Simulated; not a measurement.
# Magnetic couplings in KFeF₃

KFeF₃, cubic, space group Pm3̄m (No. 221); a = 4.120 Å. The couplings belong to the antiferromagnetic state, computed with PBEsol+U (a plane-wave cutoff of 420 eV and 4 × 8 × 8 k-points for the magnetic cell of 10 atoms), with U = 4.5 eV on Fe d; the moments are 3.43 μB on Fe, counted near the atoms alone. They come from small turns of the moments, whose directions were held while everything else could respond. Energies follow E = −Σ J(ij) e(i)·e(j) over all i ≠ j (each pair enters twice) with unit vectors e; J > 0 favours parallel moments.

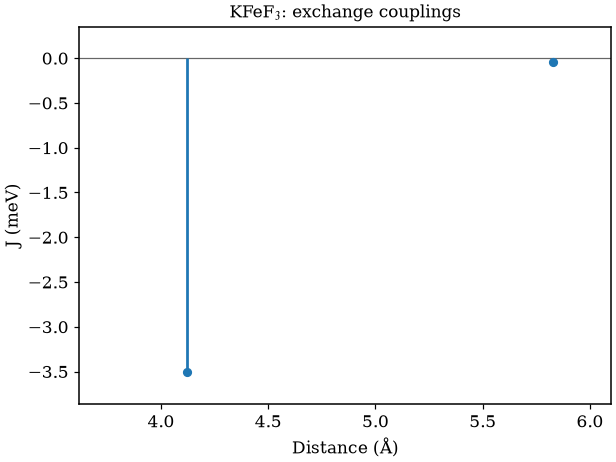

Pairs Fe–Fe at 4.12 Å (6 neighbours) have the strongest coupling: −3.50 meV, which favours antiparallel moments. No pair farther apart than 4.12 Å has more than a tenth of the largest coupling (pairs were taken out to 11.7 Å). As a check, the couplings were set against total energies of other collinear orders: the costliest of the three lies 43.0 meV a magnetic atom above this state in self-consistent runs, and 42.0 meV by the couplings. In experiment too, the crystal is an antiferromagnet.

Measured cost of the runs behind these results (PBEsol+U, spin-polarised, KFeF3, cutoff 420 eV), all on 4 threads of Intel Xeon Platinum 8581C at 2.10GHz (Emerald Rapids), shared host:

| run | atoms | k-mesh | wall time |
| --- | --- | --- | --- |
| SCF | 5 | 8×8×8 | 68 s |
| SCF | 10 | 8×8×4 | 14 s |
| SCF | 10 | 8×4×8 | 14 s |
| SCF, exchange couplings and bands, from a saved state | 10 | 4×8×8 | 9.1 min |

Each time is that of one step. Some steps read the files of earlier runs, which need not all be listed here.
